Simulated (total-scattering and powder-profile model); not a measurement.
# How small crystallites broaden the lines of Li₄B₂O₅

Li₄B₂O₅ (space group P1̄, No. 2), with a = 4.879 Å, b = 7.021 Å, c = 7.065 Å, α = 60.5°, β = 70.2° and γ = 75.0° (computed by DFT). The lines were simulated for X-rays of 0.8266 Å with everything equal but the crystallites: large ones, ones of 100 nm and 5 nm, and ones with a microstrain of 0.4 %. The left panel shows the shape that the simulation gives one line, without its neighbours; the right one shows the widths of all lines.

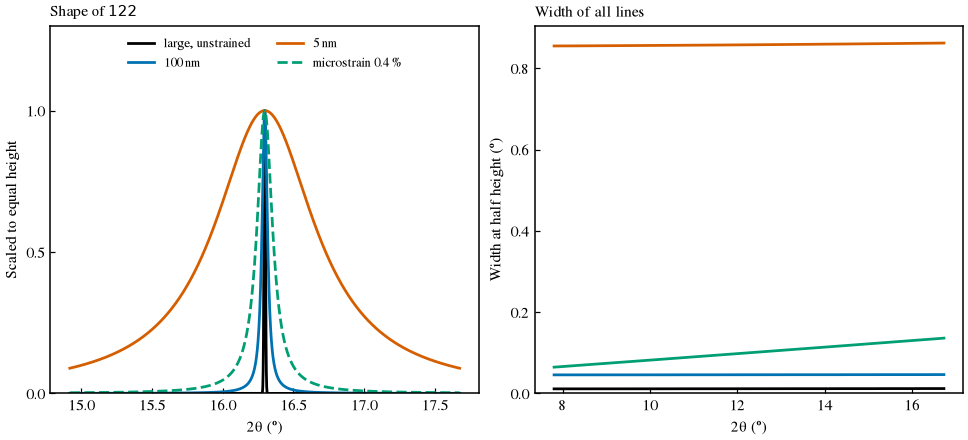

(122) at 16.3° is 0.012° wide for large, unstrained crystallites, which is the instrument's share, and 0.862° for crystallites of 5 nm. Scherrer's formula D = 0.9λ/(β cos θ), with the difference of 0.850° as β, gives 5.1 nm, close to the 5 nm put in. Microstrain, a spread of the lattice constants, broadens lines by 4ε tan θ and so acts most at high angles (0.065° to 0.136° wide over this range at 0.4 %), while the size broadens them by 1/cos θ, nearly evenly at low angles. That difference tells the two apart. The run says nothing on whether this crystal structure is the stable one.

Measured cost of a run of the study that this comes from (pymatgen, X-ray powder pattern, Li4B2O5): 1.2 s on 1 thread of Arm Neoverse V2, shared host.
